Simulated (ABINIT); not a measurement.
# Mo: heat capacity C_V against temperature, fitted and tested on a withheld row

System: Mo, 1 Mo in the cell, space group Im-3m. Cell as run: a = 2.696, b = 2.696, c = 2.696 Å, angles 109.5, 109.5, 109.5°, 1 atoms. From the study “Mo (Im-3m): electron-phonon coupling”.

Method: DFT LDA, scalar-relativistic, plane waves, PseudoDojo norm-conserving pseudopotentials (ABINIT 10.8.3). Settings shared by all rows: cutoff 36 Ha, 12×12×12 k-mesh, nonlocal form Legendre, Gaussian occupations, smearing width 0.01 Ha, 4×4×4 q-mesh, DOS mesh 20×20×20. The base run prints -0.61 GPa, mostly the error of a finite basis; the relaxation, with a smoothed and higher cutoff, had brought the cell to rest. These are harmonic frequencies at zero temperature: anharmonic shifts and linewidths and thermal expansion are left out.

Harmonic thermodynamic functions per atom, summed over the density of states scaled to three modes an atom; melting is ignored.

Computed values, one withheld:

```
temperature (K)  heat capacity C_V (J/mol-atom/K)
              0                              0.00
             50                              3.53
            100                             13.23
            200                             20.97
            300                             23.06
            400                                 ?
            500                             24.24
            600                             24.45
            700                             24.58
            800                             24.67
            900                             24.72
           1000                             24.76
```

Choose a law, fit it, and give the withheld heat capacity C_V (temperature = 400 K).

**Law.** At high temperature the harmonic heat capacity approaches 3R as C_V = 3R (1 − Θ²/20T² + b/T⁴), a parabola in 1/T², with Θ the second-moment Debye temperature. Only rows above 0.85 × 3R are used. In symbols, C_V = c0 + c1 w + c2 w², w = 10⁴/T², with heat capacity C_V in J/mol-atom/K.

**Fit.** Least squares on 7 rows gives c0 = 24.9403, c1 = -17.822 and c2 = 8.0881.

```csv
temperature (K),w,computed,fit,computed − fit
300,0.11111,23.06,23.060,0.000
500,0.04,24.24,24.240,0.000
600,0.027778,24.45,24.451,-0.001
700,0.020408,24.58,24.580,0.000
800,0.015625,24.67,24.664,0.006
900,0.012346,24.72,24.722,-0.002
1000,0.01,24.76,24.763,-0.003
```

The intercept, 24.94, stands against 3R = 24.94 J/(mol K). From the linear term, Θ = √(−20 × 10⁴ c1 / c0) = 378 K.

**Prediction.** At temperature = 400 K, w = 0.0625, so the law predicts 23.858 J/mol-atom/K. The computed value is 23.86 J/mol-atom/K, within one unit of its last digit of the prediction. The row lies between fitted rows, so this is an interpolation. The miss is of the size of the rounding of the printed values.

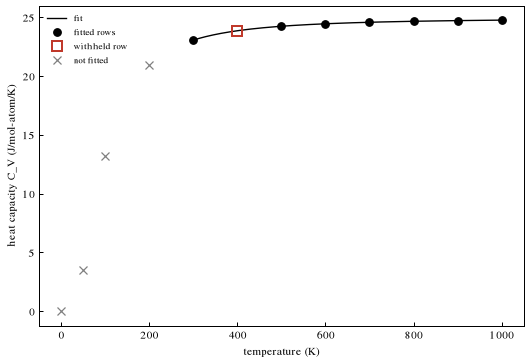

The rows, the fitted law and the withheld row.

Measured cost of this study's runs, whether or not they are used above (ABINIT, LDA, Mo, 1 atom, k-mesh 12×12×12, cutoff 36 Ha), on shared hosts:

| run | q-mesh | hardware | wall time |
| --- | --- | --- | --- |
| single point | – | 8 MPI ranks of Intel Xeon 6975P-C (Granite Rapids) | 4.8 s |
| phonons by linear response | 4×4×4 | 8 MPI ranks of Intel Xeon 6975P-C (Granite Rapids) | 8.6 min |
| phonon density of states | 4×4×4 | 1 thread of Intel Xeon 6975P-C (Granite Rapids) | 0.84 s |

Each time is that of one step. Some steps read the files of earlier runs, which need not all be listed here.

[Host names and launcher messages were left out of these logs when they were recorded.]

[Logs are printed without paths, hosts, clocks, repeated set-up lines and the standing remarks that a program may print on its own settings, such as how far it seeks lower states.]

[Hosts, paths, dates, database ids (printed as entryN), source tags and the programs' standing remarks are cut or masked in the printed files.]
